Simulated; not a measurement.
# CAlCl₂NO: single points with varied inputs

How do the results and run time of CAlCl₂NO respond when the settings are drawn wide?

Computed with an electronic-structure code, Gaussian basis. Level: the settings change from run to run.

### 1 The molecule

The geometry comes from an earlier relaxation with PBE0-D4 in a triple-zeta def2 set; it is a stationary point.

SMILES `O=C=[N][Al]([Cl])[Cl]`, 6 atoms, charge 0, spin multiplicity 1.

Atoms are counted from 1 here; the program's logs count them from 0.

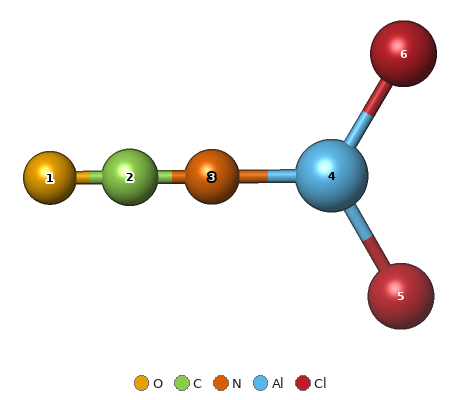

The geometry (oxygen amber, carbon green, nitrogen orange, aluminium blue, chlorine red); atoms are numbered from 1 in the order of the file.

### 2 RPBE/6-31++G**

This run has multiplicity 3, density fitting with cc-pVTZ-jkfit, a point charge of -1.00 e beside it.

The input, in.yaml:

```yaml
crystal:
  periodic: [false, false, false]
  atoms:
    - {symbol: O, position_ang: [-1.816012, 2.045987, 1.146075]}
    - {symbol: C, position_ang: [-1.106036, 1.243299, 0.695959]}
    - {symbol: N, position_ang: [-0.375398, 0.416887, 0.232584]}
    - {symbol: Al, position_ang: [0.692763, -0.784103, -0.441619]}
    - {symbol: Cl, position_ang: [-0.077608, -2.574105, -1.133779]}
    - {symbol: Cl, position_ang: [2.724391, -0.411964, -0.545421]}
basis:
  gaussian: {orbitals: "6-31++G**", fitting: {mean_field: cc-pVTZ-jkfit}, point_charges: [{charge: -1.00, position_ang: [7.568, -0.629, -0.956]}]}
magnetization: {spin_polarized: true, initial_magnetization: 2}
hamiltonian: {xc: {name: RPBE}}
```

Started as:

```
> dft run in.yaml --threads 4 --pin off --events-out ev --progress --plain --max-ram 10444MiB
```

Standard output:

```text
Functional definition: RPBE
  name "RPBE"
  cite "Hammer, Hansen & Nørskov, Phys. Rev. B 59, 7413 (1999) doi:10.1103/PhysRevB.59.7413"
  cite "Perdew, Burke & Ernzerhof, Phys. Rev. Lett. 77, 3865 (1996) doi:10.1103/PhysRevLett.77.3865"
  parameter kappa = 0.804
  parameter beta = 0.06672455060314922
  exchange = rpbe_x(kappa = kappa, mu = beta*pi^2/3)
  correlation = pbe_c(beta = beta)
600 factors; integrals over basis functions are off by at most 1.9e-1 eV
mean field evaluation 1: about -36190.5493 eV, gradient 5.9e1 eV
mean field evaluation 2: about -35839.3182 eV, gradient 2.1e2 eV
mean field evaluation 4: about -36185.2186 eV, gradient 7.0e1 eV
mean field evaluation 8: about -36211.2596 eV, gradient 6.6e0 eV
mean field evaluation 16: about -36211.7047 eV, gradient 9.2e-2 eV
mean field evaluation 32: about -36211.7048 eV, gradient 2.2e-5 eV
mean field evaluation 64: about -36211.6952 eV, gradient 8.8e-1 eV
mean field evaluation 96: about -36211.1543 eV, gradient 4.2e-1 eV
mean field evaluation 128: about -36211.6632 eV, gradient 1.1e0 eV
mean field -36211.70479697 eV, -1330.7556061135 hartree, gradient 8.8e-6 eV, S^2 2.004434; 10 other end points of the search recorded, 0 dependent functions left out
reference -36211.70486761 eV, -1330.7556087096 hartree; 35, 33 occupied and 91, 93 virtual orbitals, 600 factors
Total energy: -36211.70486761 eV, -1330.7556087096 hartree
```

It took 11 s on 4 threads of Arm Neoverse V2, shared host.

⟨S²⟩ 2.004.

### 3 PBE0-DH/def2-TZVPP

Set apart from the defaults: multiplicity 3.

in.yaml, as its differences from that of step 2:

```diff
@@ -10,4 +10,5 @@
 basis:
-  gaussian: {orbitals: "6-31++G**", fitting: {mean_field: cc-pVTZ-jkfit}, point_charges: [{charge: -1.00, position_ang: [7.568, -0.629, -0.956]}]}
+  gaussian: {orbitals: def2-TZVPP}
 magnetization: {spin_polarized: true, initial_magnetization: 2}
-hamiltonian: {xc: {name: RPBE}}
+hamiltonian: {xc: {name: PBE0-DH}}
+output: {forces: true}
```

Launched as before.

Standard output, cut to the lines that bear on the results:

```text
Functional definition: PBE0-DH
  name "PBE0-DH"
  cite "Brémond & Adamo, J. Chem. Phys. 135, 024106 (2011) doi:10.1063/1.3604569"
  cite "Perdew, Burke & Ernzerhof, Phys. Rev. Lett. 77, 3865 (1996) doi:10.1103/PhysRevLett.77.3865"
[...]
1357 factors; integrals over basis functions are off by at most 1.0e-3 eV
[...]
mean field -36196.02280356 eV, -1330.1793034854 hartree, gradient 6.3e-9 eV, S^2 2.014954; 8 other end points of the search recorded, 0 dependent functions left out
18 core orbitals not correlated: weight in the atoms' cores, before any rotation towards them, 1.000 or more for the frozen orbitals, at most 0.000 for the correlated occupied ones
reference -36196.02282405 eV, -1330.1793042382 hartree; 17, 15 occupied and 184, 186 virtual orbitals, 1357 factors
second order -32.73894729 eV of doubles, -0.00000000 eV of singles
[...]
Total energy: -36200.11519246 eV, -1330.3296960034 hartree
Atom 0 at    -1.816012     2.045987     1.146075 Å, force    -2.241471     2.534198     1.421089 eV/Å
Atom 1 at    -1.106036     1.243299     0.695959 Å, force    -0.028555     0.030928     0.017412 eV/Å
Atom 2 at    -0.375398     0.416887     0.232584 Å, force     1.198667    -1.358745    -0.761450 eV/Å
Atom 3 at     0.692763    -0.784103    -0.441619 Å, force     1.059240    -1.192649    -0.669342 eV/Å
Atom 4 at    -0.077608    -2.574105    -1.133779 Å, force    -0.211179    -0.174568    -0.049502 eV/Å
Atom 5 at     2.724391    -0.411964    -0.545421 Å, force     0.223299     0.160837     0.041793 eV/Å
Dipole moment:    -0.339989     0.382657     0.214766 e Å
```

It took 74 s on 4 threads of Arm Neoverse V2, shared host; peak memory 1.1 GiB.

Largest force 3.670 eV/Å, dipole 2.67 D, ⟨S²⟩ 2.015.

### 4 r2SCANh/aug-cc-pVDZ

Options: charge -1, multiplicity 2, D4 dispersion, the search for lower states set to full.

in.yaml, as its differences from that of step 3:

```diff
@@ -10,5 +10,6 @@
 basis:
-  gaussian: {orbitals: def2-TZVPP}
-magnetization: {spin_polarized: true, initial_magnetization: 2}
-hamiltonian: {xc: {name: PBE0-DH}}
-output: {forces: true}
+  gaussian: {orbitals: aug-cc-pVDZ}
+total_charge: -1
+magnetization: {spin_polarized: true, initial_magnetization: 1}
+hamiltonian: {xc: {name: r2SCANh}, dispersion: d4}
+scf: {lower_state_search: full}
```

Same command.

Standard output, cut to the lines that bear on the results:

```text
Functional definition: r2SCANh
  name "r2SCANh"
  cite "Bursch, Neugebauer, Ehlert & Grimme, J. Chem. Phys. 156, 134105 (2022) doi:10.1063/5.0086040"
  cite "Furness, Kaplan, Ning, Perdew & Sun, J. Phys. Chem. Lett. 11, 8208 (2020) doi:10.1021/acs.jpclett.0c02405"
  cite "Furness, Kaplan, Ning, Perdew & Sun, J. Phys. Chem. Lett. 11, 9248 (2020) doi:10.1021/acs.jpclett.0c03077"
  parent r2scan
[...]
1494 factors; integrals over basis functions are off by at most 5.3e-4 eV
[...]
mean field -36217.41430560 eV, -1330.9654266858 hartree, gradient 5.8e-6 eV, S^2 0.753077; 14 other end points of the search recorded, 0 dependent functions left out
reference -36217.41434265 eV, -1330.9654280472 hartree; 35, 34 occupied and 115, 116 virtual orbitals, 1494 factors
Total energy: -36217.46784014 eV, -1330.9673940439 hartree
```

It took 50 s on 4 threads of Arm Neoverse V2, shared host; peak memory 0.87 GiB.

⟨S²⟩ 0.753.

### 5 RPA/6-31G

This run has atoms shaken by 0.15 Å, correlated electrons set to outside_noble_gas, the search for lower states set to full.

The input, in.yaml:

```yaml
crystal:
  periodic: [false, false, false]
  atoms:
    - {symbol: O, position_ang: [-1.908243, 1.709001, 0.838495]}
    - {symbol: C, position_ang: [-1.051342, 1.215159, 0.783161]}
    - {symbol: N, position_ang: [-0.328505, 0.325339, 0.279904]}
    - {symbol: Al, position_ang: [0.797672, -0.572369, -0.399463]}
    - {symbol: Cl, position_ang: [-0.070839, -2.260545, -1.324858]}
    - {symbol: Cl, position_ang: [2.515158, -0.427973, -0.587261]}
basis:
  gaussian: {orbitals: 6-31G}
hamiltonian: {xc: {name: HSE06}}
correlation: {method: rpa, electrons: outside_noble_gas}
scf: {lower_state_search: full}
```

Same command.

Standard output, cut to the lines that bear on the results:

```text
Functional definition: HSE06
  name "HSE06"
  cite "Heyd, Scuseria & Ernzerhof, J. Chem. Phys. 118, 8207 (2003) doi:10.1063/1.1564060"
  cite "Krukau, Vydrov, Izmaylov & Scuseria, J. Chem. Phys. 125, 224106 (2006) doi:10.1063/1.2404663"
  cite "Heyd & Scuseria, J. Chem. Phys. 120, 7274 (2004) doi:10.1063/1.1668634"
  cite "Ernzerhof & Perdew, J. Chem. Phys. 109, 3313 (1998) doi:10.1063/1.476928"
  cite "Perdew, Burke & Ernzerhof, Phys. Rev. Lett. 77, 3865 (1996) doi:10.1103/PhysRevLett.77.3865"
  parent pbe
[...]
  # The whole range is PBE's own exchange, as in plane waves. The composition of these papers is wPBEh.
[...]
760 factors; integrals over basis functions are off by at most 1.6e-4 eV
81 factors; integrals over basis functions are off by at most 3.2e-7 eV
[...]
mean field -36192.69493922 eV, -1330.0570067264 hartree, gradient 4.8e-6 eV, S^2 0.000000; 0 other end points of the search recorded, 0 dependent functions left out
18 core orbitals not correlated: weight in the atoms' cores, before any rotation towards them, 0.999 or more for the frozen orbitals, at most 0.000 for the correlated occupied ones
reference -36132.52695982 eV, -1327.8458742669 hartree; 16, 16 occupied and 32, 32 virtual orbitals, 760 factors
Total energy: -36147.43344268 eV, -1328.3936774082 hartree
```

Wall time 1 s (4 threads of Arm Neoverse V2, shared host).

### 6 HSE06/STO-3G

Options: charge +1, multiplicity 2, D4 dispersion, the search for lower states set to off.

The input, in.yaml:

```yaml
crystal:
  periodic: [false, false, false]
  atoms:
    - {symbol: O, position_ang: [-1.816012, 2.045987, 1.146075]}
    - {symbol: C, position_ang: [-1.106036, 1.243299, 0.695959]}
    - {symbol: N, position_ang: [-0.375398, 0.416887, 0.232584]}
    - {symbol: Al, position_ang: [0.692763, -0.784103, -0.441619]}
    - {symbol: Cl, position_ang: [-0.077608, -2.574105, -1.133779]}
    - {symbol: Cl, position_ang: [2.724391, -0.411964, -0.545421]}
basis:
  gaussian: {orbitals: STO-3G}
total_charge: 1
magnetization: {spin_polarized: true, initial_magnetization: 1}
hamiltonian: {xc: {name: HSE06}, dispersion: d4}
scf: {lower_state_search: off}
```

The command is unchanged.

Standard output, cut to the lines that bear on the results:

```text
Functional definition: HSE06
  name "HSE06"
  cite "Heyd, Scuseria & Ernzerhof, J. Chem. Phys. 118, 8207 (2003) doi:10.1063/1.1564060"
  cite "Krukau, Vydrov, Izmaylov & Scuseria, J. Chem. Phys. 125, 224106 (2006) doi:10.1063/1.2404663"
  cite "Heyd & Scuseria, J. Chem. Phys. 120, 7274 (2004) doi:10.1063/1.1668634"
  cite "Ernzerhof & Perdew, J. Chem. Phys. 109, 3313 (1998) doi:10.1063/1.476928"
  cite "Perdew, Burke & Ernzerhof, Phys. Rev. Lett. 77, 3865 (1996) doi:10.1103/PhysRevLett.77.3865"
  parent pbe
[...]
  # The whole range is PBE's own exchange, as in plane waves. The composition of these papers is wPBEh.
[...]
497 factors; integrals over basis functions are off by at most 2.8e-5 eV
70 factors; integrals over basis functions are off by at most 1.8e-7 eV
[...]
mean field -35784.18416005 eV, -1315.0445124907 hartree, gradient 4.7e-6 eV, S^2 0.765330; 0 other end points of the search recorded, 0 dependent functions left out
reference -35784.18417762 eV, -1315.0445131364 hartree; 34, 33 occupied and 8, 9 virtual orbitals, 497 factors
Total energy: -35784.32336490 eV, -1315.0496281746 hartree
Checks for a lower state left out: stability, starts, cluster_reference, orbital_swaps, neighbouring_geometries, increment
```

It took 0.6 s on 4 threads of Arm Neoverse V2, shared host.

⟨S²⟩ 0.765.

### 7 rPW86-PBE/cc-pVTZ-DK

Options: charge +1, multiplicity 2, D4 dispersion.

in.yaml, as its differences from that of step 6:

```diff
@@ -10,6 +10,6 @@
 basis:
-  gaussian: {orbitals: STO-3G}
+  gaussian: {orbitals: cc-pVTZ-DK}
 total_charge: 1
 magnetization: {spin_polarized: true, initial_magnetization: 1}
-hamiltonian: {xc: {name: HSE06}, dispersion: d4}
-scf: {lower_state_search: off}
+hamiltonian: {xc: {name: rPW86-PBE}, dispersion: d4}
+output: {forces: true}
```

Launched as before.

Standard output, cut to the lines that bear on the results:

```text
Functional definition: rPW86-PBE
  name "rPW86-PBE"
  cite "Murray, Lee & Langreth, J. Chem. Theory Comput. 5, 2754 (2009) doi:10.1021/ct900365q"
  cite "Perdew, Burke & Ernzerhof, Phys. Rev. Lett. 77, 3865 (1996) doi:10.1103/PhysRevLett.77.3865"
  parent pbe
[...]
1336 factors; their error is unknown
[...]
mean field -36343.53697803 eV, -1335.6003494086 hartree, gradient 7.8e-6 eV, S^2 0.753144; 8 other end points of the search recorded, 0 dependent functions left out
[...]
reference -36343.53708215 eV, -1335.6003532349 hartree; 34, 33 occupied and 158, 159 virtual orbitals, 1336 factors
Total energy: -36343.73177806 eV, -1335.6075081776 hartree
Relativity: scalar
Atom 0 at    -1.816012     2.045987     1.146075 Å, force    -0.458096     0.518031     0.290465 eV/Å
Atom 1 at    -1.106036     1.243299     0.695959 Å, force    -0.798861     0.900727     0.505390 eV/Å
Atom 2 at    -0.375398     0.416887     0.232584 Å, force     0.596905    -0.674261    -0.378191 eV/Å
Atom 3 at     0.692763    -0.784103    -0.441619 Å, force     0.500824    -0.565573    -0.317203 eV/Å
Atom 4 at    -0.077608    -2.574105    -1.133779 Å, force    -0.225349    -0.324925    -0.114329 eV/Å
Atom 5 at     2.724391    -0.411964    -0.545421 Å, force     0.384578     0.146001     0.013867 eV/Å
Dipole moment:    -0.094425     0.106105     0.059566 e Å
```

Wall time 16 s (4 threads of Arm Neoverse V2, shared host); peak memory 0.68 GiB.

Largest force 1.306 eV/Å, ⟨S²⟩ 0.753.

### 8 B3LYP/def2-mTZVP

Set apart from the defaults: unrestricted orbitals, D3(BJ) dispersion.

in.yaml, as its differences from that of step 7:

```diff
@@ -10,6 +10,4 @@
 basis:
-  gaussian: {orbitals: cc-pVTZ-DK}
-total_charge: 1
-magnetization: {spin_polarized: true, initial_magnetization: 1}
-hamiltonian: {xc: {name: rPW86-PBE}, dispersion: d4}
-output: {forces: true}
+  gaussian: {orbitals: def2-mTZVP}
+magnetization: {spin_polarized: true, initial_magnetization: 0}
+hamiltonian: {xc: {name: B3LYP}, dispersion: d3bj}
```

The command is unchanged.

Standard output, cut to the lines that bear on the results:

```text
Functional definition: B3LYP
  name "B3LYP"
  cite "Stephens, Devlin, Chabalowski & Frisch, J. Phys. Chem. 98, 11623 (1994) doi:10.1021/j100096a001"
  cite "Becke, Phys. Rev. A 38, 3098 (1988) doi:10.1103/PhysRevA.38.3098"
  cite "Lee, Yang & Parr, Phys. Rev. B 37, 785 (1988) doi:10.1103/PhysRevB.37.785"
  cite "Vosko, Wilk & Nusair, Can. J. Phys. 58, 1200 (1980) doi:10.1139/p80-159"
[...]
1106 factors; integrals over basis functions are off by at most 1.2e-3 eV
[...]
mean field -36224.99769699 eV, -1331.2441111790 hartree, gradient 1.8e-5 eV, S^2 0.000000; 0 other end points of the search recorded, 0 dependent functions left out
reference -36224.99796747 eV, -1331.2441211189 hartree; 34, 34 occupied and 94, 94 virtual orbitals, 1106 factors
Total energy: -36225.30833946 eV, -1331.2555270794 hartree
```

Run time: 2 s. Hardware: 4 threads of Arm Neoverse V2, shared host; peak memory 0.39 GiB.

⟨S²⟩ 0.000.

### 9 BHLYP/6-31G

Set apart from the defaults: charge -1, multiplicity 2, a point charge of 1.00 e beside it, the search for lower states set to light.

in.yaml, as its differences from that of step 8:

```diff
@@ -10,4 +10,6 @@
 basis:
-  gaussian: {orbitals: def2-mTZVP}
-magnetization: {spin_polarized: true, initial_magnetization: 0}
-hamiltonian: {xc: {name: B3LYP}, dispersion: d3bj}
+  gaussian: {orbitals: 6-31G, point_charges: [{charge: 1.00, position_ang: [7.367, 0.820, 0.438]}]}
+total_charge: -1
+magnetization: {spin_polarized: true, initial_magnetization: 1}
+hamiltonian: {xc: {name: BHLYP}}
+scf: {lower_state_search: light}
```

Same command.

Standard output:

```text
Functional definition: BHLYP
  name "BHLYP"
  cite "Becke, J. Chem. Phys. 98, 1372 (1993) doi:10.1063/1.464304"
  cite "Becke, Phys. Rev. A 38, 3098 (1988) doi:10.1103/PhysRevA.38.3098"
  cite "Lee, Yang & Parr, Phys. Rev. B 37, 785 (1988) doi:10.1103/PhysRevB.37.785"
  parameter a = 0.5
  exchange = (1 - a)*b88_x + a*exact_x
  correlation = lyp_c
752 factors; integrals over basis functions are off by at most 1.6e-4 eV
mean field evaluation 1: about -36212.4673 eV, gradient 2.7e1 eV
mean field evaluation 2: about -36211.5217 eV, gradient 3.2e1 eV
mean field evaluation 4: about -36215.4754 eV, gradient 2.2e0 eV
mean field evaluation 8: about -36215.7461 eV, gradient 2.3e-1 eV
mean field evaluation 16: about -36215.7472 eV, gradient 2.0e-2 eV
mean field evaluation 32: about -36215.7474 eV, gradient 6.5e-5 eV
mean field -36215.86366211 eV, -1330.9084415884 hartree, gradient 2.8e-6 eV, S^2 0.757257; 4 other end points of the search recorded, 0 dependent functions left out
reference -36215.86383217 eV, -1330.9084478381 hartree; 35, 34 occupied and 31, 32 virtual orbitals, 752 factors
Total energy: -36215.86383217 eV, -1330.9084478381 hartree
```

Run time: 3.7 s. Hardware: 4 threads of Arm Neoverse V2, shared host.

⟨S²⟩ 0.757.

### 10 BHLYP/cc-pVTZ-DK

This run has charge +1, multiplicity 2, a point charge of 2.00 e beside it, D3(BJ) dispersion.

in.yaml, as its differences from that of step 9:

```diff
@@ -10,6 +10,6 @@
 basis:
-  gaussian: {orbitals: 6-31G, point_charges: [{charge: 1.00, position_ang: [7.367, 0.820, 0.438]}]}
-total_charge: -1
+  gaussian: {orbitals: cc-pVTZ-DK, point_charges: [{charge: 2.00, position_ang: [6.268, -0.754, -0.188]}]}
+total_charge: 1
 magnetization: {spin_polarized: true, initial_magnetization: 1}
-hamiltonian: {xc: {name: BHLYP}}
-scf: {lower_state_search: light}
+hamiltonian: {xc: {name: BHLYP}, dispersion: d3bj}
+output: {forces: true}
```

The command is unchanged.

Standard output, cut to the lines that bear on the results:

```text
Functional definition: BHLYP
  name "BHLYP"
  cite "Becke, J. Chem. Phys. 98, 1372 (1993) doi:10.1063/1.464304"
  cite "Becke, Phys. Rev. A 38, 3098 (1988) doi:10.1103/PhysRevA.38.3098"
  cite "Lee, Yang & Parr, Phys. Rev. B 37, 785 (1988) doi:10.1103/PhysRevB.37.785"
[...]
1587 factors; their error is unknown
[...]
mean field -36298.99242624 eV, -1333.9633673237 hartree, gradient 2.5e-6 eV, S^2 0.803428; 4 other end points of the search recorded, 0 dependent functions left out
[...]
reference -36298.99260812 eV, -1333.9633740074 hartree; 34, 33 occupied and 158, 159 virtual orbitals, 1587 factors
Total energy: -36299.26165029 eV, -1333.9732611249 hartree
Relativity: scalar
Atom 0 at    -1.816012     2.045987     1.146075 Å, force     1.027618    -1.147231    -0.643312 eV/Å
Atom 1 at    -1.106036     1.243299     0.695959 Å, force    -1.767078     1.669513     0.941236 eV/Å
Atom 2 at    -0.375398     0.416887     0.232584 Å, force    -0.598230     1.080204     0.573951 eV/Å
Atom 3 at     0.692763    -0.784103    -0.441619 Å, force     0.287414    -2.971043    -1.440850 eV/Å
Atom 4 at    -0.077608    -2.574105    -1.133779 Å, force     0.208958     1.021239     0.443006 eV/Å
Atom 5 at     2.724391    -0.411964    -0.545421 Å, force     0.716936     0.385799     0.180118 eV/Å
Dipole moment:    -1.624330     0.937096     0.534368 e Å
```

It took 13 s on 4 threads of Arm Neoverse V2, shared host; peak memory 1.1 GiB.

Largest force 3.314 eV/Å, ⟨S²⟩ 0.803.

### 11 All runs side by side

| level | charge | multiplicity | geometry | functions | energy (eV) | time |
| --- | --- | --- | --- | --- | --- | --- |
| RPBE/6-31++G** | 0 | 3 | relaxed, point charge | 126 | -36211.705 | 11 s |
| PBE0-DH/def2-TZVPP | 0 | 3 | relaxed | 219 | -36200.115 | 74 s |
| r2SCANh/aug-cc-pVDZ | -1 | 2 | relaxed | 150 | -36217.468 | 50 s |
| RPA/6-31G | 0 | 1 | shaken | 66 | -36147.433 | 1 s |
| HSE06/STO-3G | 1 | 2 | relaxed | 42 | -35784.323 | 0.6 s |
| rPW86-PBE/cc-pVTZ-DK | 1 | 2 | relaxed | 192 | -36343.732 | 16 s |
| B3LYP/def2-mTZVP | 0 | 1 | relaxed | 128 | -36225.308 | 2 s |
| BHLYP/6-31G | -1 | 2 | relaxed, point charge | 66 | -36215.864 | 3.7 s |
| BHLYP/cc-pVTZ-DK | 1 | 2 | relaxed, point charge | 192 | -36299.262 | 13 s |

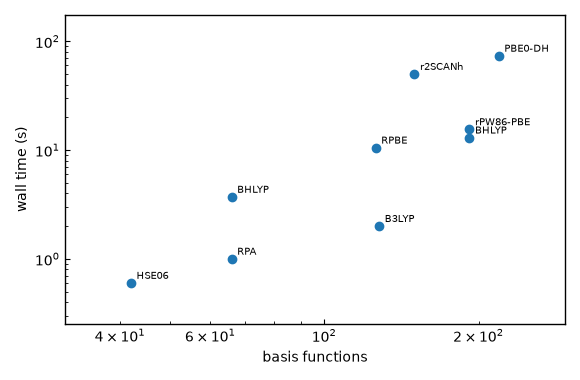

Wall time against the number of basis functions (shared host).

### 12 What came out

| quantity | value |
| --- | --- |
| runs | 9 |
| quickest | HSE06/STO-3G, 0.6 s |
| slowest | PBE0-DH/def2-TZVPP, 74 s |

In words: The runs differ in state or geometry as well as level, so their energies can't be set against each other. PBE0-DH/def2-TZVPP took 123 times as long as HSE06/STO-3G. The jobs differ in tasks and options as well as level.
